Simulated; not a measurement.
**Single-point calculation, with input and output: Pt$_{3}$Te$_{4}$**

The run: single-point calculation of Pt$_{3}$Te$_{4}$ (R-3m, 42 atoms in the cell). Method and program: DFT PBE, scalar-relativistic, plane waves, PAW, no spin polarisation.

The structure derives from an entry of the Crystallography Open Database.

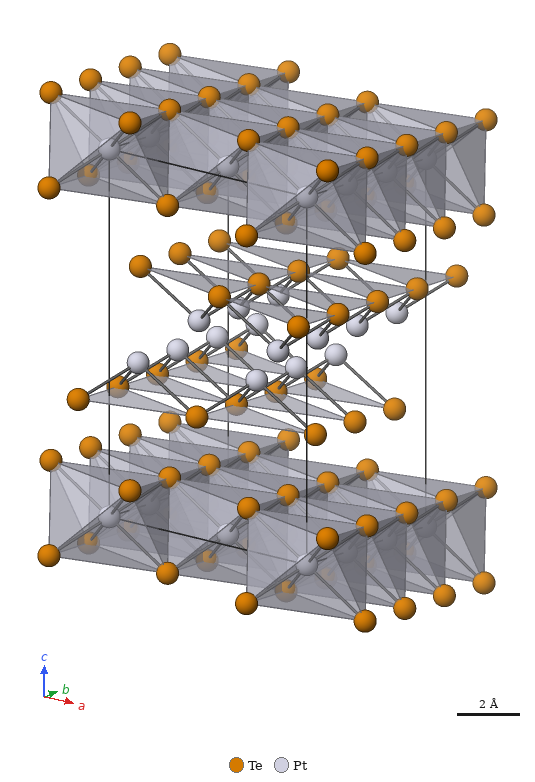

Figure 1. The structure (polyhedral view of the cell of the calculation, seen slightly off an axis; polyhedra are completed across the faces of the cell). An atom can appear more than once, as a periodic image.

## Results in brief

- outcome: converged
- space group (tolerance 0.01 Å): R-3m (166)
- electrons treated: 708
- free energy: −392947.2732 eV
- Fermi energy: 14.415 eV
- gap on the k-point mesh: 0.05 eV
- largest force (length of the vector): 0.583 eV/Å
- hardware: 8 threads of Arm Neoverse V2, 24 GiB of memory available, shared host
- wall time: 10 s (CPU time 76 s)
- peak memory: 3.6 GiB

## Notes

The program warns: the structure was made exactly symmetric. So coarse a mesh can miss the band edges, so the true gap of this method can be much smaller, or zero. Spin–orbit coupling is left out, which matters for Pt. The k-point mesh is coarse for a cell of this size, so the results may not be converged.

## The input
```yaml
crystal:
  lattice:
    - [0.0, -6.907419, 1.0e-06]
    - [-11.964, 0.0, 0.0]
    - [0.0, 2.302473, -11.796667]
  atoms:
    - { symbol: Te, position: [0.557, 0.666667, 0.671] }
    - { symbol: Te, position: [0.057, 0.833333, 0.671] }
    - { symbol: Te, position: [0.557, 0.333333, 0.671] }
    - { symbol: Te, position: [0.057, 0.5, 0.671] }
    - { symbol: Te, position: [0.557, 0.0, 0.671] }
    - { symbol: Te, position: [0.057, 0.166667, 0.671] }
    - { symbol: Te, position: [0.443, 0.666667, 0.329] }
    - { symbol: Te, position: [0.943, 0.833333, 0.329] }
    - { symbol: Te, position: [0.443, 0.333333, 0.329] }
    - { symbol: Te, position: [0.943, 0.5, 0.329] }
    - { symbol: Te, position: [0.443, 0.0, 0.329] }
    - { symbol: Te, position: [0.943, 0.166667, 0.329] }
    - { symbol: Te, position: [0.705, 0.666667, 0.115] }
    - { symbol: Te, position: [0.205, 0.833333, 0.115] }
    - { symbol: Te, position: [0.705, 0.333333, 0.115] }
    - { symbol: Te, position: [0.205, 0.5, 0.115] }
    - { symbol: Te, position: [0.705, 0.0, 0.115] }
    - { symbol: Te, position: [0.205, 0.166667, 0.115] }
    - { symbol: Te, position: [0.295, 0.666667, 0.885] }
    - { symbol: Te, position: [0.795, 0.833333, 0.885] }
    - { symbol: Te, position: [0.295, 0.333333, 0.885] }
    - { symbol: Te, position: [0.795, 0.5, 0.885] }
    - { symbol: Te, position: [0.295, 0.0, 0.885] }
    - { symbol: Te, position: [0.795, 0.166667, 0.885] }
    - { symbol: Pt, position: [0.0, 0.666667, 0.0] }
    - { symbol: Pt, position: [0.5, 0.833333, 0.0] }
    - { symbol: Pt, position: [0.0, 0.333333, 0.0] }
    - { symbol: Pt, position: [0.5, 0.5, 0.0] }
    - { symbol: Pt, position: [0.0, 0.0, 0.0] }
    - { symbol: Pt, position: [0.5, 0.166667, 0.0] }
    - { symbol: Pt, position: [0.854, 0.666667, 0.562] }
    - { symbol: Pt, position: [0.354, 0.833333, 0.562] }
    - { symbol: Pt, position: [0.854, 0.333333, 0.562] }
    - { symbol: Pt, position: [0.354, 0.5, 0.562] }
    - { symbol: Pt, position: [0.854, 0.0, 0.562] }
    - { symbol: Pt, position: [0.354, 0.166667, 0.562] }
    - { symbol: Pt, position: [0.146, 0.666667, 0.438] }
    - { symbol: Pt, position: [0.646, 0.833333, 0.438] }
    - { symbol: Pt, position: [0.146, 0.333333, 0.438] }
    - { symbol: Pt, position: [0.646, 0.5, 0.438] }
    - { symbol: Pt, position: [0.146, 0.0, 0.438] }
    - { symbol: Pt, position: [0.646, 0.166667, 0.438] }
basis:
  ecutwfc: 420
  fft_grid_basis: typed
kpoints:
  mp_grid: { grid: [2, 1, 1] }
hamiltonian:
  xc: pbe
  pseudopotentials: { kind: paw }
scf:
  occupations: { method: gaussian, width: 0.05 }
output:
  forces: true
  stress: false
  eigenvalues: true
  bader: false
  write_density: true
  volumetric_format: npy
```

Launched with:
```bash
dft run input.yaml --threads 8 --pin off --max-ram 16384MiB --backend cpu --events-out ev --progress --plain --runs-dir out
```

## The program's output
```
Warning: the atoms were moved onto the symmetric positions of the space group found under crystal.symmetry.tolerance 1.0e-5 (fractional; no operation is sought that the atoms, as they stand in a round, miss by more than twice it, and no atom is moved by as much as it), and the run uses the moved positions. Before a round's move an operation carried an atom to 7.98e-6 Å from where it should land, the largest such distance. Atom 0 (counting from 0) moved farthest, by 3.99e-6 Å; the longest move in fractions of the cell, of whichever atom, is 0.03 of the tolerance, in 1 round. To run the atoms as typed, lower crystal.symmetry.tolerance until the operations that they miss are no longer found, or set crystal.symmetry.detect: false (a key that needs symmetry detection or time reversal refuses this as the deck is read). The positions used, in the order of the run's atom list: position: [0.557, 0.6666666666666666, 0.671]; position: [0.057, 0.8333333333333334, 0.671]; position: [0.557, 0.33333333333333337, 0.671]; position: [0.057, 0.5, 0.671]; position: [0.557, 0.0, 0.671]; position: [0.057, 0.16666666666666666, 0.671]; position: [0.443, 0.6666666666666666, 0.329]; position: [0.943, 0.8333333333333334, 0.329]; position: [0.443, 0.33333333333333337, 0.329]; position: [0.943, 0.5, 0.329]; position: [0.443, 0.0, 0.329]; position: [0.943, 0.16666666666666666, 0.329]; position: [0.705, 0.6666666666666666, 0.115]; position: [0.205, 0.8333333333333334, 0.115]; position: [0.705, 0.33333333333333337, 0.115]; position: [0.205, 0.5, 0.115]; position: [0.705, 0.0, 0.115]; position: [0.205, 0.16666666666666666, 0.115]; position: [0.295, 0.6666666666666666, 0.885]; position: [0.795, 0.8333333333333334, 0.885]; position: [0.295, 0.33333333333333337, 0.885]; position: [0.795, 0.5, 0.885]; position: [0.295, 0.0, 0.885]; position: [0.795, 0.16666666666666666, 0.885]; position: [0.0, 0.6666666666666666, 0.0]; position: [0.5, 0.8333333333333334, 0.0]; position: [0.0, 0.33333333333333337, 0.0]; position: [0.5, 0.5, 0.0]; position: [0.0, 0.0, 0.0]; position: [0.5, 0.16666666666666666, 0.0]; position: [0.854, 0.6666666666666666, 0.562]; position: [0.354, 0.8333333333333334, 0.562]; position: [0.854, 0.33333333333333337, 0.562]; position: [0.354, 0.5, 0.562]; position: [0.854, 0.0, 0.562]; position: [0.354, 0.16666666666666666, 0.562]; position: [0.146, 0.6666666666666666, 0.438]; position: [0.646, 0.8333333333333334, 0.438]; position: [0.146, 0.33333333333333337, 0.438]; position: [0.646, 0.5, 0.438]; position: [0.146, 0.0, 0.438]; position: [0.646, 0.16666666666666666, 0.438];
Engine: dft, aarch64-unknown-linux-gnu
Pseudopotentials: kind: paw
Pseudopotential: Te, paw, valence charge 16, recommended cutoff 420 eV (normal), Te.paw
Pseudopotential: Pt, paw, valence charge 18, recommended cutoff 420 eV (normal), Pt.paw
Functional definition: PBE
  parameter kappa = 0.804
  parameter beta = 0.06672455060314922
  exchange = pbe_x(kappa = kappa, mu = beta*pi^2/3)
  correlation = pbe_c(beta = beta)
Crystal: 42 atoms, lattice volume = 974.881 Å³
Basis set: ecut = 420 eV, 19017 PW (Γ), exchange–correlation on 96×160×162 points (8 copies of the dense FFT grid, shifted against one another)
Bands: 425, of which v1, the nominal top of the filled ones, is band 354 counted from 1 (353 counted from 0)
Symmetry: 24 space group operations
Space group: R-3m (ITA 166), of the structure as read, at distance tolerance 9.9e-5 Å
k-points: 2
Non-local potential: Te, projectors of the file, l = 0: 2, l = 1: 2, l = 2: 2, l = 3: 2
Non-local potential: Pt, projectors of the file, l = 0: 3, l = 1: 2, l = 2: 2, l = 3: 1
PAW form: soft (Blöchl's): semilocal exchange-correlation on the pseudo side does not see the compensation charge
PAW one-centre angular grid: Te, 590 points (default); XC on 64 Gauss nodes
PAW one-centre angular grid: Pt, 590 points (default); XC on 64 Gauss nodes
Initial density: superposition of atomic densities (neutral atoms: chi_scale 0, normalization atom), corrected by the library's trained network
Initial wavefunctions: pseudopotential atomic-orbital guess
Functional: x = pbe(κ = 0.804, μ = 0.2195149727645171), c = pbe(β = 0.06672455060314922)
SCF iter   1: F=—  HF=-392947.328227 eV  |F-HF|=—  |Δ(HF+E_count)|=         —  Δρ=4.01e-3  dr2=4.17e-1  ethr=1.77e-3  ⟨swp⟩=6.0  Hψ=3134  notcnv=0  defer=21
preconditioner: auto → LDOS  [insulator: Δε(μ)=0.051 eV  Ē_g=8.722 eV  σ=0.050 eV  W_gap=0.52  n_scr=276 (ndim 8)  ℏωp=21.4 eV  f_vac=0.013  D(μ)=24.02/eV (n_scr^D=156)  ε∞_Penn≈7.0  β→1.0]
SCF iter   2: F=—  HF=-392947.315086 eV  |F-HF|=—  |Δ(HF+E_count)|=   1.31e-2  Δρ=3.16e-3  dr2=1.35e-1  ethr=5.88e-5  ⟨swp⟩=2.5  Hψ=1562  notcnv=0  defer=123
SCF iter   3: F=—  HF=-392947.276762 eV  |F-HF|=—  |Δ(HF+E_count)|=   3.83e-2  Δρ=1.01e-3  dr2=2.17e-2  ethr=1.90e-5  ⟨swp⟩=2.0  Hψ=1418  notcnv=0  defer=93
automatic band count: iteration 3 solves 410 bands in place of 425: the levels show a gap, and the empty bands left out lie too high to hold charge; the band table lists the bands solved (type scf.n_extra_bands for more)
SCF iter   4: F=—  HF=-392947.272482 eV  |F-HF|=—  |Δ(HF+E_count)|=   4.28e-3  Δρ=2.37e-4  dr2=1.96e-3  ethr=3.07e-6  ⟨swp⟩=2.0  Hψ=1293  notcnv=0  defer=93
SCF iter   5: F=—  HF=-392947.272252 eV  |F-HF|=—  |Δ(HF+E_count)|=   2.30e-4  Δρ=7.99e-5  dr2=1.67e-4  ethr=2.77e-7  ⟨swp⟩=2.0  Hψ=1161  notcnv=0  defer=93
SCF iter   6: F=—  HF=-392947.272032 eV  |F-HF|=—  |Δ(HF+E_count)|=   2.20e-4  Δρ=2.46e-5  dr2=7.42e-6  ethr=2.36e-8  ⟨swp⟩=2.0  Hψ=1035  notcnv=0  defer=93
SCF iter   7: F=—  HF=-392947.273182 eV  |F-HF|=—  |Δ(HF+E_count)|=   1.15e-3  Δρ=6.16e-6  dr2=3.89e-7  ethr=1.05e-9  ⟨swp⟩=2.0  Hψ=1099  notcnv=0  defer=93
SCF iter   8: F=-392947.273182 eV  HF=-392947.273182 eV  |F-HF|=2.64e-8  |Δ(HF+E_count)|=   1.12e-7  Δρ=2.24e-6  dr2=5.93e-8  ethr=1.41e-11  ⟨swp⟩=10.0  Hψ=3470  notcnv=0
SCF 1 converged in 8 iterations: F = -392947.273182 eV  dr2 = 5.93e-8
  greatest PAW one-centre occupation: 1.000 electrons in one spin orbital (limit 2), on the Pt atom at site 29 (counted from 0), in its partial waves of l = 0
SCF converged after 8 iterations
Free energy (F): -392947.273182 eV
Harris-Foulkes:  -392947.273182 eV  (|F-HF|=2.64e-8)
Internal energy: -392947.243912 eV  (E = F + TS)
E sigma→0 (E₀):  -392947.258547 eV
Entropy (-TS):   -0.029270 eV (-0.697 meV/atom)
Fermi energy:    14.415120 eV
--- Per-component energies (eV) ---
  E_band       = -9613.005476
  E_kinetic    = 15855.398722
  E_local      = -67763.680719  (includes V_loc(G=0)·N_el)
  E_nonlocal   = -3857.716326
  E_hartree    = 34233.022829
  E_xc         = -7716.008137
  E_vxc        = -7979.462341  (∫ρ·V_xc dr)
  E_paw        = -282080.203348  (= ΣΔE_a)
  E_vpaw       = -14333.563925  (= ΣTr[D̂ρ^β])
  E_aug_tail   = -0.000775  (compensation charges beyond the density's cutoff)
  E_ewald      = -81618.056158
  E_smearing   = -0.029270  (= −TS)
  E_closure    = -0.000000  (closes the sum)
  Σ components = -392947.273182   (vs F -392947.273182, Δ=0.00e0)
--- Forces (eV/Å), atoms counted from 1 ---
  atom   1  Te    -0.00000000    -0.20885411     0.54466462
  atom   2  Te    -0.00000000    -0.20885411     0.54466462
  atom   3  Te    -0.00000000    -0.20885411     0.54466462
  atom   4  Te    -0.00000000    -0.20885411     0.54466462
  atom   5  Te    -0.00000000    -0.20885411     0.54466462
  atom   6  Te    -0.00000000    -0.20885411     0.54466462
  atom   7  Te    -0.00000000     0.20885411    -0.54466462
  atom   8  Te     0.00000000     0.20885411    -0.54466462
  atom   9  Te     0.00000000     0.20885411    -0.54466462
  atom  10  Te     0.00000000     0.20885411    -0.54466462
  atom  11  Te     0.00000000     0.20885411    -0.54466462
  atom  12  Te     0.00000000     0.20885411    -0.54466462
  atom  13  Te    -0.00000000    -0.15654539    -0.17844244
  atom  14  Te     0.00000000    -0.15654539    -0.17844244
  atom  15  Te     0.00000000    -0.15654539    -0.17844244
  atom  16  Te    -0.00000000    -0.15654539    -0.17844244
  atom  17  Te     0.00000000    -0.15654539    -0.17844244
  atom  18  Te    -0.00000000    -0.15654539    -0.17844244
  atom  19  Te    -0.00000000     0.15654539     0.17844244
  atom  20  Te    -0.00000000     0.15654539     0.17844244
  atom  21  Te     0.00000000     0.15654539     0.17844244
  atom  22  Te    -0.00000000     0.15654539     0.17844244
  atom  23  Te    -0.00000000     0.15654539     0.17844244
  atom  24  Te    -0.00000000     0.15654539     0.17844244
  atom  25  Pt     0.00000000     0.00000000    -0.00000000
  atom  26  Pt     0.00000000    -0.00000000     0.00000000
  atom  27  Pt     0.00000000     0.00000000     0.00000000
  atom  28  Pt     0.00000000     0.00000000     0.00000000
  atom  29  Pt     0.00000000     0.00000000     0.00000000
  atom  30  Pt     0.00000000    -0.00000000    -0.00000000
  atom  31  Pt    -0.00000000    -0.04024842    -0.14869570
  atom  32  Pt    -0.00000000    -0.04024842    -0.14869570
  atom  33  Pt    -0.00000000    -0.04024842    -0.14869570
  atom  34  Pt    -0.00000000    -0.04024842    -0.14869570
  atom  35  Pt     0.00000000    -0.04024842    -0.14869570
  atom  36  Pt     0.00000000    -0.04024842    -0.14869570
  atom  37  Pt    -0.00000000     0.04024842     0.14869570
  atom  38  Pt    -0.00000000     0.04024842     0.14869570
  atom  39  Pt     0.00000000     0.04024842     0.14869570
  atom  40  Pt    -0.00000000     0.04024842     0.14869570
  atom  41  Pt     0.00000000     0.04024842     0.14869570
  atom  42  Pt     0.00000000     0.04024842     0.14869570
  max |Σ_I F_I| component: 5.00e-16 eV/Å
--- Band table (eV) ---
  k-point 0: bands = ["-84.7492", "-84.7492", "-84.7492", "-84.7492", "-84.7491", "-84.7491", "-83.9777", "-83.9742", "-83.9742", "-83.9707", ... 200 levels left out ..., "2.9702", "2.9702", "2.9909", "3.2266", "3.2266", "3.3516", "7.3724", "7.5309", "7.8308", "7.9358", "7.9358", "8.3041", "8.3041", "8.3542", "8.3660", "8.3660", "8.3911", "8.3911", "8.4509", "8.4509", "8.5744", "8.5744", "8.6851", "8.7029", "8.7572", "8.7572", "8.8900", "8.8900", "8.9451",
      "8.9451", "8.9500", "8.9500", "9.0300", "9.0300", "9.0785", "9.0881", "9.0941", "9.2945", "9.4223", "9.4223", "9.4536", "9.4536", "9.4612", "9.4958", "9.4965", "9.4965", "9.5191", "9.7419", "9.7471", "9.7556", "9.7671", "9.7671", "9.9516", "9.9516", "10.0063", "10.0063", "10.0120", "10.0590", "10.0590", "10.2692", "10.2692", "10.2945", "10.2945", "10.3240", "10.4666", "10.4666", "10.5340", "10.5340", "10.5742",
      "10.5907", "10.7377", "10.7377", "10.7761", "10.7761", "10.7870", "10.7870", "10.7993", "10.9388", "10.9415", "10.9979", "11.0368", "11.0368", "11.0738", "11.0738", "11.1132", "11.1132", "11.1802", "11.3098", "11.3098", "11.4065", "11.4095", "11.4095", "11.4148", "11.4455", "11.6924", "11.6942", "11.6942", "11.6975", "11.6975", "11.7309", "11.7360", "11.8812", "11.8812", "11.9687", "11.9687", "12.0096", "12.1858", "12.2453", "12.2453",
      "12.2669", "12.2669", "12.2808", "12.3152", "12.3152", "12.4348", "12.4379", "12.4379", "12.5046", "12.5046", "12.5110", "12.5189", "12.6400", "12.6650", "12.6650", "12.7077", "12.7077", "12.7080", "12.7115", "13.0205", "13.0205", "13.1526", "13.4107", "13.4107", "13.4534", "13.4534", "13.4911", "13.4911", "13.6823", "13.6900", "14.0881", "14.0881", "14.1824", "14.1824", "14.3975", "14.4511", "14.4511", "14.9071", "14.9108", "14.9479",
      "14.9479", "15.1153", "15.1153", "15.1712", "15.5146", "15.6309", "15.6309", "15.7064", "15.7096", "15.7096", "16.3633", "16.3633", "16.3750", "16.3800", "16.4429", "16.4485", "16.5353", "16.6762", "16.6762", "16.8734", "16.9877", "17.4146", "17.4146", "17.4646", "17.4646", "17.5678", "17.7229", "17.9931", "17.9931", "18.8707", "18.8707", "18.8986", "18.9617", "18.9617", "19.0380", "19.0709", "19.0709", "19.2721", "19.3775", "19.8797",
      "20.0247", "20.2067", "20.2069", "20.2353", "20.2353", "20.2557", "20.3945", "20.4014", "20.4014", "20.5167", "20.5167"]
  k-point 1: bands = ["-84.7492", "-84.7492", "-84.7492", "-84.7492", "-84.7492", "-84.7492", "-83.9750", "-83.9750", "-83.9721", "-83.9721", ... 200 levels left out ..., "3.1076", "3.1076", "3.1076", "3.1076", "3.2060", "3.2060", "7.8942", "7.8942", "7.8942", "7.8942", "8.0578", "8.0578", "8.0578", "8.0578", "8.2211", "8.2211", "8.3855", "8.3855", "8.5164", "8.5164", "8.5544", "8.5544", "8.5544", "8.5544", "8.6477", "8.6477", "8.6477", "8.6477", "8.9497",
      "8.9497", "9.1859", "9.1859", "9.1859", "9.1859", "9.2248", "9.2248", "9.2763", "9.2763", "9.4663", "9.4663", "9.4663", "9.4663", "9.4879", "9.4879", "9.7192", "9.7192", "9.7192", "9.7192", "9.9935", "9.9935", "9.9935", "9.9935", "10.0910", "10.0910", "10.1570", "10.1570", "10.2756", "10.2756", "10.2756", "10.2756", "10.3548", "10.3548", "10.3548", "10.3548", "10.3635", "10.3635", "10.4937", "10.4937", "10.5298",
      "10.5298", "10.5298", "10.5298", "10.7401", "10.7401", "10.7401", "10.7401", "10.8122", "10.8122", "10.9434", "10.9434", "11.0194", "11.0194", "11.0194", "11.0194", "11.0992", "11.0992", "11.2723", "11.2723", "11.2723", "11.2723", "11.5899", "11.5899", "11.5899", "11.5899", "11.6728", "11.6728", "11.6728", "11.6728", "11.8544", "11.8544", "11.8544", "11.8544", "12.0175", "12.0175", "12.0175", "12.0175", "12.0515", "12.0515", "12.3205",
      "12.3205", "12.3629", "12.3629", "12.5320", "12.5320", "12.5320", "12.5320", "12.5672", "12.5672", "12.6200", "12.6200", "12.6200", "12.6200", "12.7287", "12.7287", "12.7287", "12.7287", "12.7550", "12.7550", "12.8413", "12.8413", "12.8413", "12.8413", "13.0056", "13.0056", "13.4450", "13.4450", "13.5123", "13.5123", "13.5123", "13.5123", "14.1214", "14.1214", "14.1711", "14.1711", "14.5597", "14.5597", "14.5597", "14.5597", "14.8386",
      "14.8386", "15.4701", "15.4701", "15.4701", "15.4701", "15.8112", "15.8112", "15.8112", "15.8112", "15.9071", "15.9071", "16.0176", "16.0176", "16.0176", "16.0176", "16.0906", "16.0906", "16.1992", "16.1992", "17.1073", "17.1073", "17.3995", "17.3995", "17.3995", "17.3995", "18.4546", "18.4546", "18.4546", "18.4546", "18.6359", "18.6359", "18.9204", "18.9204", "19.0531", "19.0531", "19.0531", "19.0531", "19.3915", "19.3915", "19.3915",
      "19.3915", "19.4683", "19.4683", "19.4683", "19.4683", "19.5405", "19.5405", "19.9508", "19.9508", "20.6380", "20.6380"]
```

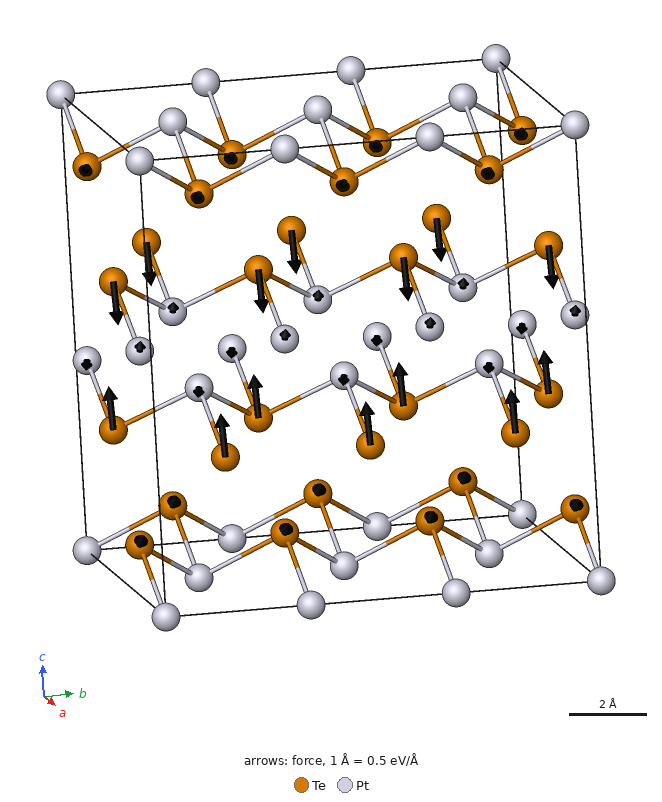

Figure 2. Forces on the atoms as black arrows (ball-and-stick view of the cell of the calculation, seen slightly off an axis). The largest act on Te1, Te2, Te3, Te4, Te5, Te6 and 6 more (0.58 eV/Å); Te13, Te14, Te15, Te16, Te17, Te18 and 6 more (0.24 eV/Å). Atoms are counted from 1 in the order of the input and aren't labelled in the picture. 

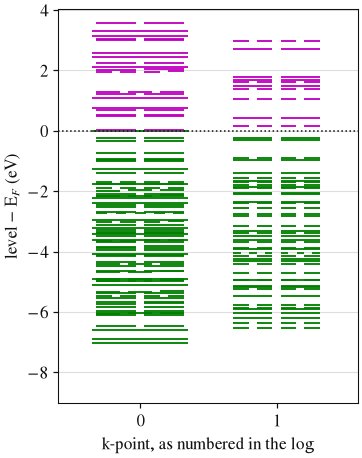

Figure 3. Kohn–Sham levels near the Fermi level (dotted) at the few k-points that the log prints; levels within 0.02 eV of each other stand side by side. Among these points the highest filled and lowest empty levels are 0.05 eV apart, which is the gap on the mesh.
